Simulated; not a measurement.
# C₃H₇B: reading failed and doubtful runs

Aim: try 3 inputs for C₃H₇B as typed, read how each ends, and find what has to change.

Method: the settings change from run to run; program: unnamed code, Gaussian basis.

## Step 1: The relaxed structure

An earlier PBE0-D4 in a triple-zeta def2 set relaxation fixed the geometry.

SMILES `BC1CC1`, 11 atoms, charge 0, spin multiplicity 1.

Atoms are counted from 1 here; the program's logs count them from 0.

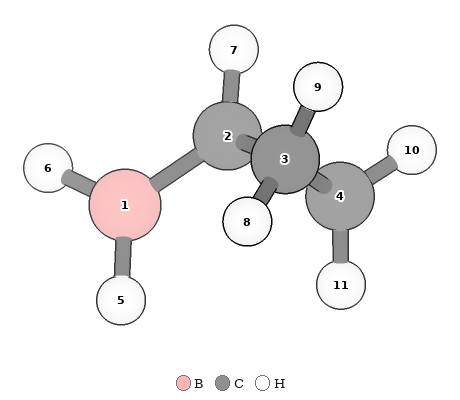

The geometry (boron pink, carbon grey, hydrogen white); atoms are numbered from 1 in the order of the file.

## Step 2: Try 1

in.yaml reads:

```yaml
crystal:
  periodic: [false, false, false]
  atoms:
    - {symbol: B, position_ang: [-0.643339, 0.791617, -0.254955]}
    - {symbol: C, position_ang: [0.132332, 0.331689, 0.109830]}
    - {symbol: C, position_ang: [0.098271, -0.601128, 0.545943]}
    - {symbol: C, position_ang: [0.486494, -0.470152, -0.366611]}
    - {symbol: H, position_ang: [-1.306382, 0.270539, -0.523178]}
    - {symbol: H, position_ang: [-0.796667, 1.379647, -0.213409]}
    - {symbol: H, position_ang: [0.672109, 0.719082, 0.450880]}
    - {symbol: H, position_ang: [-0.562679, -0.939799, 0.489277]}
    - {symbol: H, position_ang: [0.472141, -0.613823, 1.154905]}
    - {symbol: H, position_ang: [1.324190, -0.423378, -0.402760]}
    - {symbol: H, position_ang: [0.211104, -0.716398, -0.988228]}
basis:
  gaussian: {orbitals: def2-SVPD}
hamiltonian: {xc: {name: PBE0-DH}}
```

On the command line:

```bash
$ dft run in.yaml --threads 2 --pin off --events-out ev --progress --plain --max-ram 4352MiB
```

The log of the run:

```text
Functional definition: PBE0-DH
  name "PBE0-DH"
  cite "Brémond & Adamo, J. Chem. Phys. 135, 024106 (2011) doi:10.1063/1.3604569"
  cite "Perdew, Burke & Ernzerhof, Phys. Rev. Lett. 77, 3865 (1996) doi:10.1103/PhysRevLett.77.3865"
  parameter a = 1/2
  parameter c = 1/8
  exchange = (1 - a)*pbe_x + a*exact_x
  correlation = (1 - c)*pbe_c + c*(mp2_os + mp2_ss)
1358 factors; integrals over basis functions are off by at most 1.3e-4 eV
mean field evaluation 1: about -3790.8563 eV, gradient 1.1e2 eV
mean field evaluation 2: about -3790.8514 eV, gradient 1.1e2 eV
mean field evaluation 4: about -3812.3570 eV, gradient 6.4e0 eV
mean field evaluation 8: about -3812.4396 eV, gradient 8.3e-2 eV
mean field evaluation 16: about -3812.4396 eV, gradient 1.6e-6 eV
mean field -3812.43964647 eV, -140.1045728433 hartree, gradient 1.6e-6 eV, S^2 0.000000; 0 other end points of the search recorded, 0 dependent functions left out
4 core orbitals not correlated: weight in the atoms' cores, before any rotation towards them, 0.999 or more for the frozen orbitals, at most 0.000 for the correlated occupied ones
reference -3812.43967954 eV, -140.1045740587 hartree; 11, 11 occupied and 121, 121 virtual orbitals, 1358 factors
second order -16.89593589 eV of doubles, -0.00000000 eV of singles
Total energy: -3814.55167153 eV, -140.1821883327 hartree
```

Run time: 4 s. Hardware: 2 threads of Arm Neoverse V1, shared host.

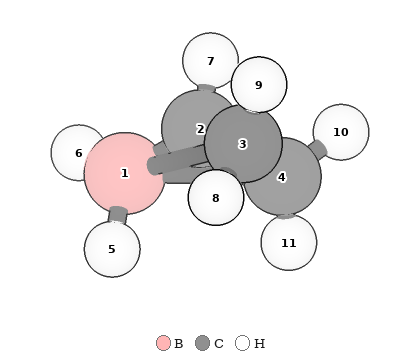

The geometry of this input.

What is wrong: The run converged, but a converged run isn't a right one. The geometry is squeezed well below its size. The shortest distance is 0.61 Å (B1–H6), against 1.08 Å in the relaxed molecule. Its energy is no property of the relaxed molecule. Fix: use the relaxed coordinates.

## Step 3: Try 2

in.yaml reads:

```yaml
crystal:
  periodic: [false, false, false]
  atoms:
    - {symbol: B, position_ang: [-1.072231, 1.130882, -0.364221]}
    - {symbol: C, position_ang: [0.220553, 0.552815, 0.183049]}
    - {symbol: C, position_ang: [0.163785, -0.858755, 0.779919]}
    - {symbol: C, position_ang: [0.810823, -0.671645, -0.523731]}
    - {symbol: H, position_ang: [-1.866260, 0.386484, -0.871963]}
    - {symbol: H, position_ang: [-1.327779, 2.299411, -0.304871]}
    - {symbol: H, position_ang: [0.960156, 1.198471, 0.644114]}
    - {symbol: H, position_ang: [-0.803827, -1.342570, 0.815462]}
    - {symbol: H, position_ang: [0.786902, -1.023038, 1.649865]}
    - {symbol: H, position_ang: [1.891700, -0.705630, -0.575371]}
    - {symbol: H, position_ang: [0.301577, -1.023425, -1.411754]}
basis:
  gaussian: {orbitals: LANL2DZ}
hamiltonian: {xc: {name: rPW86-PBE}, dispersion: d3bjatm}
output: {forces: true}
```

The command is unchanged.

The log of the run:

```text
Error: <dir> can't be read: No such file or directory (os error 2)
```

It took 0.05 s on 2 threads of Arm Neoverse V1, shared host.

Diagnosis: The program refused the input before any cycle. Its message: «<dir> can't be read: No such file or directory (os error 2)» The program finds no basis under the name given. Remedy: choose a basis that the program's library holds for every element.

## Step 4: Try 3

in.yaml reads:

```yaml
crystal:
  periodic: [false, false, false]
  atoms:
    - {symbol: B, position_ang: [-1.098898, 1.080011, -0.366517]}
    - {symbol: C, position_ang: [0.224872, 0.514181, 0.190733]}
    - {symbol: C, position_ang: [0.142039, -0.802581, 0.769615]}
    - {symbol: C, position_ang: [0.834195, -0.635349, -0.516213]}
    - {symbol: H, position_ang: [-1.925195, 0.397318, -0.851572]}
    - {symbol: H, position_ang: [-1.301638, 2.349179, -0.287546]}
    - {symbol: H, position_ang: [0.916142, 1.188050, 0.704652]}
    - {symbol: H, position_ang: [-0.809922, -1.368346, 0.860482]}
    - {symbol: H, position_ang: [0.807154, -1.010512, 1.679739]}
    - {symbol: H, position_ang: [1.889977, -0.728244, -0.566216]}
    - {symbol: H, position_ang: [0.338336, -0.997038, -1.404831]}
basis:
  gaussian: {orbitals: "6-31G*"}
hamiltonian: {xc: {name: HF}}
correlation: {method: mp2, frozen_orbitals: {B: 0}}
output: {forces: true}
```

Same command.

The log of the run:

```text
Functional definition: HF
  name "HF"
  cite "Fock, Z. Phys. 61, 126 (1930) doi:10.1007/BF01340294"
  parent pbe
  exchange = exact_x
  correlation = 0
Error: "frozen_orbitals" has no count for C
```

Run time: 0.05 s. Hardware: 2 threads of Arm Neoverse V1, shared host.

**Diagnosis.** Refused before any calculation. Frozen orbitals are typed for one element alone, and the program wants a count for each. Its coordinates are also moved off the relaxed structure. To mend it, leave frozen_orbitals out, or give every element a count that its core really has.

## Step 5: Summary

| try | level | ended | cause | time |
| --- | --- | --- | --- | --- |
| 1 | PBE0-DH/def2-SVPD | converged | the geometry is squeezed well below its size | 4 s |
| 2 | rPW86-PBE/LANL2DZ | refused | the program finds no basis under the name given | 0.05 s |
| 3 | MP2/6-31G* | refused | frozen orbitals are typed for one element alone, and the program wants a count for each | 0.05 s |

1 converged, 2 refused. A refusal costs next to no computing time. The dangerous case is the input that converges on a wrong geometry, charge, spin, basis or grid: often only a look at the input shows it.
